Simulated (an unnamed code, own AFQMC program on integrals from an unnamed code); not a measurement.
# WGe+ (doublet): AFQMC on the coupled-cluster ladder at distance W1–Ge2 = 3.454 Å, def2-TZVP

Aim: compute WGe+ (doublet) with auxiliary-field quantum Monte Carlo on the same integrals as coupled cluster, and set the energies side by side.

Computed with the unnamed code, Gaussian basis, and an in-house AFQMC program on its integrals; all values are calculated. Level: def2-TZVP, frozen cores.

The runs, in order: CCSD(T) on UHF; PBE (unrestricted); CCSDT(Q) on UHF; PBE0 (unrestricted); B3LYP (unrestricted); B2PLYP (unrestricted); Phaseless AFQMC, CISD trial on UHF.

23 further runs of the same task are left out: 2 for a known fault of the program, 20 that didn't finish, 1 set aside as unsound or not needed.

### Step 1. The system

The geometry derives from a PBE0/def2-TZVP stationary point (not a proven minimum). One bond is set to the value named and the two fragments are kept rigid. No spin-orbit coupling is included. Elements past krypton take def2 core potentials. The filled d shell of Ge may be among the frozen orbitals whatever the setting's name suggests; the logs give the count.

2 atoms, charge 1, spin multiplicity 2.

Atoms are counted from 1 here; the program's logs count them from 0.

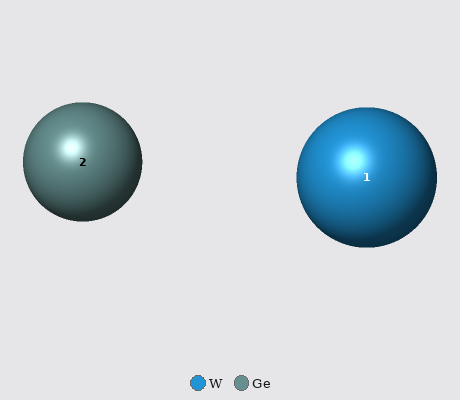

The geometry (tungsten blue, germanium teal); atoms are numbered from 1 in the order of the file.

### Step 2. CCSD(T) on UHF

Contents of in.yaml:

```yaml
crystal:
  periodic: [false, false, false]
  atoms:
    - {symbol: W, position_ang: [0.000000, 0.000000, 0.000000]}
    - {symbol: Ge, position_ang: [0.000000, 0.000000, 3.454000]}
basis:
  gaussian: {orbitals: def2-TZVP}
total_charge: 1
magnetization: {spin_polarized: true, initial_magnetization: 1}
correlation: {method: ccsd_t, electrons: outside_noble_gas, hamiltonian_folder: ham}
```

The run is started by

```console
dft run in.yaml --threads 1 --pin off --events-out ev --progress --plain --max-ram 16896MiB --backend cuda --devices 0, --max-vram 18GiB
```

Log, shortened:

```text
Functional definition: HF
  name "HF"
  cite "Fock, Z. Phys. 61, 126 (1930) doi:10.1007/BF01340294"
  parent pbe
[...]
691 factors; integrals over basis functions are off by at most 4.8e-4 eV
[...]
mean field -58270.33235995 eV, -2141.3952171784 hartree, gradient 4.4e-8 eV, S^2 3.454215; 45 other end points of the search recorded, 0 dependent functions left out
determinant -58270.33235995 eV, -2141.3952171784 hartree, with singles and doubles -58274.32514233 eV, -2141.5419492244 hartree
determinant -58270.33081453 eV, -2141.3951603851 hartree, with singles and doubles -58274.33510117 eV, -2141.5423152051 hartree
determinant -58270.32543410 eV, -2141.3949626581 hartree, with singles and doubles -58274.29194016 eV, -2141.5407290672 hartree
determinant -58270.28652372 eV, -2141.3935327278 hartree, with singles and doubles -58274.28345412 eV, -2141.5404172107 hartree
determinant -58270.24801984 eV, -2141.3921177366 hartree, with singles and doubles -58274.27170442 eV, -2141.5399854174 hartree
determinant -58270.24576422 eV, -2141.3920348440 hartree, with singles and doubles -58274.27336762 eV, -2141.5400465389 hartree
determinant -58270.24528209 eV, -2141.3920171259 hartree, with singles and doubles -58274.27207664 eV, -2141.5399990962 hartree
determinant -58270.19347410 eV, -2141.3901132173 hartree, with singles and doubles -58274.23131273 eV, -2141.5385010502 hartree
[...]
determinant -58270.07948121 eV, -2141.3859240562 hartree, with singles and doubles -58274.53775416 eV, -2141.5497625651 hartree
determinant -58269.95051006 eV, -2141.3811844535 hartree, with singles and doubles -58274.45853369 eV, -2141.5468512664 hartree
determinant -58269.54454197 eV, -2141.3662654015 hartree, with singles and doubles -58274.37057376 eV, -2141.5436187986 hartree
determinant -58269.12795081 eV, -2141.3509559587 hartree, with no singles and doubles
determinant -58269.50135150 eV, -2141.3646781810 hartree, with singles and doubles -58273.69862324 eV, -2141.5189250723 hartree
determinant -58269.41769798 eV, -2141.3616039708 hartree, with singles and doubles -58273.31163079 eV, -2141.5047033624 hartree
determinant -58269.12795081 eV, -2141.3509559587 hartree, with singles and doubles -58273.73955499 eV, -2141.5204292865 hartree
determinant -58266.61012256 eV, -2141.2584274771 hartree, with singles and doubles -58272.34422148 eV, -2141.4691517260 hartree
18 core orbitals not correlated: weight in the atoms' cores, before any rotation towards them, 0.999 or more for the frozen orbitals, at most 0.000 for the correlated occupied ones
reference -58270.33235995 eV, -2141.3952171784 hartree; 5, 4 occupied and 65, 66 virtual orbitals, 691 factors
second order -2.94816333 eV of doubles, -0.00000000 eV of singles
cycle   1  -4.27978077 eV  change   -3.1e-7 eV  update   8.4e-6
[...]
cycle   2  -4.27978881 eV  change   -3.4e-6 eV  update   6.2e-6
perturbative correction -0.55072007 eV, -0.0202385893 hartree
WARN: the results are in doubt because among natural orbitals the method converges to other amplitudes
Total energy: -58275.16286883 eV, -2141.5727351055 hartree
In doubt: among natural orbitals the method converges to other amplitudes
```

It took 53 s on 1 × NVIDIA H100 80GB HBM3 with 1 thread of AMD EPYC 7R13 (Zen 3), shared host; peak host memory 1.7 GiB.

From the report: ⟨S²⟩ of the determinant 3.454 (pure doublet: 0.75); correlation -4.8305 eV; T1 0.080; largest double amplitude 0.36. The determinant is far from a pure spin state, so its energy mixes those of several spin states (harmless only where they are near-degenerate, as at dissociation). Mind the lines of doubt at the end of the log.

This run also writes the integrals to the folder ham.

### Step 3. PBE (unrestricted)

Edit in.yaml of step 2 so:

```diff
@@ -9,2 +9,3 @@
 magnetization: {spin_polarized: true, initial_magnetization: 1}
-correlation: {method: ccsd_t, electrons: outside_noble_gas, hamiltonian_folder: ham}
+hamiltonian: {xc: {name: PBE}}
+output: {orbitals: {seedname: orbitals}}
```

The run is started by

```console
dft run in.yaml --threads 1 --pin off --events-out ev --progress --plain --max-ram 5632MiB --backend cpu
```

Log, shortened:

```text
Functional definition: PBE
  name "PBE"
  cite "Perdew, Burke & Ernzerhof, Phys. Rev. Lett. 77, 3865 (1996) doi:10.1103/PhysRevLett.77.3865"
  parent pbe
[...]
682 factors; their error is unknown
[...]
mean field -58322.59107706 eV, -2143.3156896099 hartree, gradient 2.5e-6 eV, S^2 2.823227; 36 other end points of the search recorded, 0 dependent functions left out
reference -58322.59111165 eV, -2143.3156908810 hartree; 23, 22 occupied and 65, 66 virtual orbitals, 682 factors
Total energy: -58322.59111165 eV, -2143.3156908810 hartree
```

Run time: 1.8 min. Hardware: 1 thread of AMD EPYC 7R13 (Zen 3), shared host; peak memory 1.7 GiB.

From the report: ⟨S²⟩ of the determinant 2.823 (pure doublet: 0.75). The determinant is far from a pure spin state, so its energy mixes those of several spin states (harmless only where they are near-degenerate, as at dissociation).

### Step 4. CCSDT(Q) on UHF

Edit in.yaml of step 3 so:

```diff
@@ -9,3 +9,2 @@
 magnetization: {spin_polarized: true, initial_magnetization: 1}
-hamiltonian: {xc: {name: PBE}}
-output: {orbitals: {seedname: orbitals}}
+correlation: {method: ccsdt_q, electrons: outside_noble_gas}
```

The run is started by

```console
dft run in.yaml --threads 1 --pin off --events-out ev --progress --plain --max-ram 16896MiB --backend cuda --devices 0, --max-vram 18GiB
```

Log:

```text
Functional definition: HF
  name "HF"
  cite "Fock, Z. Phys. 61, 126 (1930) doi:10.1007/BF01340294"
  parent pbe
  exchange = exact_x
  correlation = 0
1096 factors; integrals over basis functions are off by at most 1.5e-7 eV
mean field evaluation 1: about -58259.5846 eV, gradient 2.3e1 eV
mean field evaluation 2: about -58259.6283 eV, gradient 2.2e1 eV
mean field evaluation 4: about -58264.4220 eV, gradient 7.4e0 eV
mean field evaluation 8: about -58266.5900 eV, gradient 1.5e0 eV
mean field evaluation 16: about -58268.1499 eV, gradient 1.8e-1 eV
mean field evaluation 32: about -58269.5442 eV, gradient 5.9e-2 eV
mean field evaluation 64: about -58268.3134 eV, gradient 5.2e0 eV
mean field evaluation 96: about -58269.5014 eV, gradient 1.1e-4 eV
mean field evaluation 128: about -58270.3308 eV, gradient 1.2e-2 eV
mean field evaluation 160: about -58270.2538 eV, gradient 1.2e-1 eV
mean field evaluation 192: about -58270.2391 eV, gradient 4.8e-1 eV
mean field evaluation 224: about -58269.6693 eV, gradient 6.4e-2 eV
mean field evaluation 256: about -58270.2442 eV, gradient 3.7e-1 eV
mean field evaluation 288: about -58270.2865 eV, gradient 1.0e-4 eV
mean field evaluation 320: about -58270.2480 eV, gradient 3.4e-4 eV
mean field evaluation 352: about -58270.2457 eV, gradient 3.7e-2 eV
mean field evaluation 384: about -58270.3252 eV, gradient 3.1e-2 eV
mean field evaluation 416: about -58270.2453 eV, gradient 2.5e-5 eV
mean field evaluation 448: about -58268.6683 eV, gradient 5.1e-1 eV
mean field evaluation 480: about -58269.0980 eV, gradient 1.8e-2 eV
mean field evaluation 512: about -58270.1964 eV, gradient 3.0e0 eV
mean field evaluation 544: about -58269.0556 eV, gradient 4.2e-1 eV
mean field evaluation 576: about -58270.2948 eV, gradient 4.5e-1 eV
mean field evaluation 608: about -58266.6100 eV, gradient 6.4e-2 eV
mean field evaluation 640: about -58259.5846 eV, gradient 2.3e1 eV
mean field evaluation 672: about -58270.2214 eV, gradient 1.9e0 eV
mean field evaluation 704: about -58268.4550 eV, gradient 1.0e1 eV
mean field evaluation 736: about -58270.2480 eV, gradient 1.1e-4 eV
mean field evaluation 768: about -58270.2895 eV, gradient 3.9e-1 eV
mean field evaluation 800: about -58270.2507 eV, gradient 5.4e-1 eV
mean field evaluation 832: about -58270.3319 eV, gradient 6.7e-2 eV
mean field evaluation 864: about -58270.1861 eV, gradient 1.3e-1 eV
mean field evaluation 896: about -58270.3283 eV, gradient 4.3e-1 eV
mean field evaluation 928: about -58270.3313 eV, gradient 1.3e-1 eV
mean field evaluation 960: about -58270.3320 eV, gradient 5.1e-2 eV
mean field evaluation 992: about -58269.8527 eV, gradient 2.4e0 eV
mean field evaluation 1024: about -58270.3221 eV, gradient 3.6e-1 eV
mean field evaluation 1056: about -58270.3117 eV, gradient 2.4e-1 eV
mean field evaluation 1088: about -58269.3330 eV, gradient 2.2e0 eV
mean field evaluation 1120: about -58269.8669 eV, gradient 1.4e0 eV
mean field evaluation 1152: about -58270.1923 eV, gradient 1.0e0 eV
mean field evaluation 1184: about -58270.3208 eV, gradient 7.1e-1 eV
mean field evaluation 1216: about -58267.6368 eV, gradient 1.1e1 eV
mean field evaluation 1248: about -58267.8219 eV, gradient 9.4e0 eV
mean field evaluation 1280: about -58270.0839 eV, gradient 1.6e0 eV
mean field evaluation 1312: about -58270.3001 eV, gradient 3.9e-1 eV
mean field evaluation 1344: about -58270.2234 eV, gradient 2.5e-1 eV
mean field evaluation 1376: about -58270.1571 eV, gradient 6.8e-1 eV
mean field evaluation 1408: about -58270.2710 eV, gradient 6.1e-1 eV
mean field evaluation 1440: about -58269.9488 eV, gradient 2.7e-2 eV
mean field evaluation 1472: about -58270.1241 eV, gradient 2.8e-1 eV
mean field evaluation 1504: about -58270.1236 eV, gradient 2.6e-1 eV
mean field evaluation 1536: about -58270.0715 eV, gradient 7.7e-1 eV
mean field evaluation 1568: about -58270.1962 eV, gradient 1.4e0 eV
mean field evaluation 1600: about -58270.1976 eV, gradient 1.7e-1 eV
mean field evaluation 1632: about -58270.1014 eV, gradient 2.2e0 eV
mean field evaluation 1664: about -58269.4983 eV, gradient 3.5e0 eV
mean field evaluation 1696: about -58270.2193 eV, gradient 2.5e-1 eV
mean field evaluation 1728: about -58269.9301 eV, gradient 5.1e-1 eV
mean field evaluation 1760: about -58269.8186 eV, gradient 1.6e0 eV
mean field evaluation 1792: about -58270.1861 eV, gradient 2.2e-4 eV
mean field evaluation 1824: about -58270.0518 eV, gradient 1.7e-1 eV
mean field evaluation 1856: about -58270.0534 eV, gradient 8.2e-1 eV
mean field evaluation 1888: about -58270.2353 eV, gradient 5.7e-1 eV
mean field evaluation 1920: about -58270.2198 eV, gradient 1.2e-1 eV
mean field evaluation 1952: about -58270.0379 eV, gradient 5.4e-1 eV
mean field evaluation 1984: about -58270.0978 eV, gradient 1.1e-1 eV
mean field evaluation 2016: about -58269.2908 eV, gradient 6.7e-2 eV
mean field evaluation 2048: about -58269.2789 eV, gradient 1.9e-1 eV
mean field evaluation 2080: about -58269.3189 eV, gradient 1.6e-1 eV
mean field evaluation 2112: about -58270.2458 eV, gradient 9.8e-3 eV
mean field evaluation 2144: about -58269.3716 eV, gradient 1.1e0 eV
mean field evaluation 2176: about -58269.5017 eV, gradient 8.7e-2 eV
mean field evaluation 2208: about -58270.1401 eV, gradient 1.7e0 eV
mean field evaluation 2240: about -58270.3295 eV, gradient 1.2e-1 eV
mean field evaluation 2272: about -58270.2353 eV, gradient 2.2e-1 eV
mean field evaluation 2304: about -58270.3253 eV, gradient 1.1e-1 eV
mean field evaluation 2336: about -58269.1706 eV, gradient 3.0e0 eV
mean field evaluation 2368: about -58269.6644 eV, gradient 1.7e0 eV
mean field evaluation 2400: about -58269.0671 eV, gradient 1.4e0 eV
mean field evaluation 2432: about -58268.9910 eV, gradient 6.5e-1 eV
mean field evaluation 2464: about -58268.7103 eV, gradient 7.9e0 eV
mean field evaluation 2496: about -58266.3315 eV, gradient 9.7e0 eV
mean field evaluation 2528: about -58267.9844 eV, gradient 9.8e0 eV
mean field evaluation 2560: about -58268.1845 eV, gradient 1.1e1 eV
mean field evaluation 2592: about -58267.2461 eV, gradient 8.9e0 eV
mean field evaluation 2624: about -58267.7515 eV, gradient 9.6e0 eV
mean field evaluation 2656: about -58268.4418 eV, gradient 1.1e1 eV
mean field evaluation 2688: about -58267.3959 eV, gradient 9.9e0 eV
mean field evaluation 2720: about -58268.2631 eV, gradient 9.7e0 eV
mean field evaluation 2752: about -58269.5783 eV, gradient 1.1e1 eV
mean field evaluation 2784: about -58267.9458 eV, gradient 1.1e1 eV
mean field evaluation 2816: about -58268.7325 eV, gradient 7.6e0 eV
mean field evaluation 2848: about -58270.3308 eV, gradient 5.1e-6 eV
mean field -58270.33236600 eV, -2141.3952174008 hartree, gradient 2.5e-6 eV, S^2 3.454215; 47 other end points of the search recorded, 0 dependent functions left out
determinant -58270.33236600 eV, -2141.3952174008 hartree, with singles and doubles -58274.32514660 eV, -2141.5419493813 hartree
determinant -58270.33082059 eV, -2141.3951606079 hartree, with singles and doubles -58274.33515749 eV, -2141.5423172748 hartree
determinant -58270.32544004 eV, -2141.3949628763 hartree, with singles and doubles -58274.29199684 eV, -2141.5407311501 hartree
determinant -58270.28652933 eV, -2141.3935329342 hartree, with singles and doubles -58274.28349283 eV, -2141.5404186336 hartree
determinant -58270.24802566 eV, -2141.3921179505 hartree, with singles and doubles -58274.27179860 eV, -2141.5399888783 hartree
determinant -58270.24576983 eV, -2141.3920350503 hartree, with singles and doubles -58274.27340973 eV, -2141.5400480864 hartree
determinant -58270.24528759 eV, -2141.3920173281 hartree, with singles and doubles -58274.27213627 eV, -2141.5400012877 hartree
determinant -58270.19348037 eV, -2141.3901134480 hartree, with singles and doubles -58274.23136776 eV, -2141.5385030724 hartree
determinant -58270.18605321 eV, -2141.3898405048 hartree, with singles and doubles -58274.23522725 eV, -2141.5386449063 hartree
determinant -58270.16210657 eV, -2141.3889604819 hartree, with singles and doubles -58274.16704227 eV, -2141.5361391544 hartree
determinant -58270.07948738 eV, -2141.3859242826 hartree, with singles and doubles -58274.23137366 eV, -2141.5385032892 hartree
determinant -58269.95051671 eV, -2141.3811846982 hartree, with singles and doubles -58274.12846990 eV, -2141.5347216457 hartree
determinant -58269.54455037 eV, -2141.3662657102 hartree, with singles and doubles -58274.04083089 eV, -2141.5315009718 hartree
determinant -58269.50135705 eV, -2141.3646783851 hartree, with singles and doubles -58273.72530891 eV, -2141.5199057528 hartree
determinant -58269.41770663 eV, -2141.3616042886 hartree, with singles and doubles -58273.32386853 eV, -2141.5051530908 hartree
determinant -58269.12795701 eV, -2141.3509561867 hartree, with singles and doubles -58273.83234362 eV, -2141.5238392059 hartree
determinant -58266.61012642 eV, -2141.2584276193 hartree, with singles and doubles -58272.39887881 eV, -2141.4711603455 hartree
determinant -58270.33236600 eV, -2141.3952174008 hartree, with singles and doubles -58274.61214339 eV, -2141.5524963188 hartree
determinant -58270.33082059 eV, -2141.3951606079 hartree, with singles and doubles -58274.60719739 eV, -2141.5523145566 hartree
determinant -58270.32544004 eV, -2141.3949628763 hartree, with singles and doubles -58274.61015996 eV, -2141.5524234289 hartree
determinant -58270.28652933 eV, -2141.3935329342 hartree, with singles and doubles -58274.55156709 eV, -2141.5502701809 hartree
determinant -58270.24802566 eV, -2141.3921179505 hartree, with singles and doubles -58274.48899307 eV, -2141.5479706278 hartree
determinant -58270.24576983 eV, -2141.3920350503 hartree, with singles and doubles -58274.49741304 eV, -2141.5482800563 hartree
determinant -58270.24528759 eV, -2141.3920173281 hartree, with singles and doubles -58274.48851578 eV, -2141.5479530879 hartree
determinant -58270.19348037 eV, -2141.3901134480 hartree, with singles and doubles -58274.56773513 eV, -2141.5508643454 hartree
determinant -58270.18605321 eV, -2141.3898405048 hartree, with singles and doubles -58274.57458280 eV, -2141.5511159925 hartree
determinant -58270.16210657 eV, -2141.3889604819 hartree, with singles and doubles -58274.51868957 eV, -2141.5490619541 hartree
determinant -58270.07948738 eV, -2141.3859242826 hartree, with singles and doubles -58274.53775731 eV, -2141.5497626808 hartree
determinant -58269.95051671 eV, -2141.3811846982 hartree, with singles and doubles -58274.45853853 eV, -2141.5468514442 hartree
determinant -58269.54455037 eV, -2141.3662657102 hartree, with singles and doubles -58274.37058641 eV, -2141.5436192633 hartree
determinant -58269.12795701 eV, -2141.3509561867 hartree, with no singles and doubles
determinant -58269.50135705 eV, -2141.3646783851 hartree, with singles and doubles -58273.69863298 eV, -2141.5189254302 hartree
determinant -58269.41770663 eV, -2141.3616042886 hartree, with singles and doubles -58273.31163995 eV, -2141.5047036987 hartree
determinant -58269.12795701 eV, -2141.3509561867 hartree, with singles and doubles -58273.73955990 eV, -2141.5204294671 hartree
determinant -58266.61012642 eV, -2141.2584276193 hartree, with singles and doubles -58272.34422948 eV, -2141.4691520199 hartree
18 core orbitals not correlated: weight in the atoms' cores, before any rotation towards them, 0.999 or more for the frozen orbitals, at most 0.000 for the correlated occupied ones
[... 1 line left out ...]
second order -2.94817002 eV of doubles, -0.00000000 eV of singles
[... 369 lines left out ...]
the amplitudes didn't converge, or were refused; trying again from the screening CCSD amplitudes
[... 342 lines left out ...]
Error: not converged in 300 cycles: update norm 6.041e-4, energy change -1.760e-4 eV, smallest ratio of the change in the update to the step in singles and doubles: 4.2e-3
```

It took 2 min on 1 × NVIDIA H100 80GB HBM3 with 1 thread of AMD EPYC 7R13 (Zen 3), shared host; peak host memory 1.7 GiB.

The run did not converge; it gives no energy for the table.

### Step 5. PBE0 (unrestricted)

Edit in.yaml of step 4 so:

```diff
@@ -9,2 +9,3 @@
 magnetization: {spin_polarized: true, initial_magnetization: 1}
-correlation: {method: ccsdt_q, electrons: outside_noble_gas}
+hamiltonian: {xc: {name: PBE0}}
+output: {orbitals: {seedname: orbitals}}
```

The run is started by

```console
dft run in.yaml --threads 1 --pin off --events-out ev --progress --plain --max-ram 5632MiB --backend cpu
```

Log, shortened:

```text
Functional definition: PBE0
  name "PBE0"
  cite "Adamo & Barone, J. Chem. Phys. 110, 6158 (1999) doi:10.1063/1.478522"
  cite "Perdew, Burke & Ernzerhof, Phys. Rev. Lett. 77, 3865 (1996) doi:10.1103/PhysRevLett.77.3865"
  parent pbe
[...]
691 factors; integrals over basis functions are off by at most 4.8e-4 eV
[...]
mean field -58322.58156359 eV, -2143.3153399963 hartree, gradient 2.7e-6 eV, S^2 3.037471; 26 other end points of the search recorded, 0 dependent functions left out
reference -58322.58159066 eV, -2143.3153409912 hartree; 23, 22 occupied and 65, 66 virtual orbitals, 691 factors
Total energy: -58322.58159066 eV, -2143.3153409912 hartree
```

Run time: 2.5 min. Hardware: 1 thread of AMD EPYC 7R13 (Zen 3), shared host; peak memory 1.7 GiB.

From the report: ⟨S²⟩ of the determinant 3.037 (pure doublet: 0.75). The determinant is far from a pure spin state, so its energy mixes those of several spin states (harmless only where they are near-degenerate, as at dissociation).

(Part 1 of 2 ends here.)
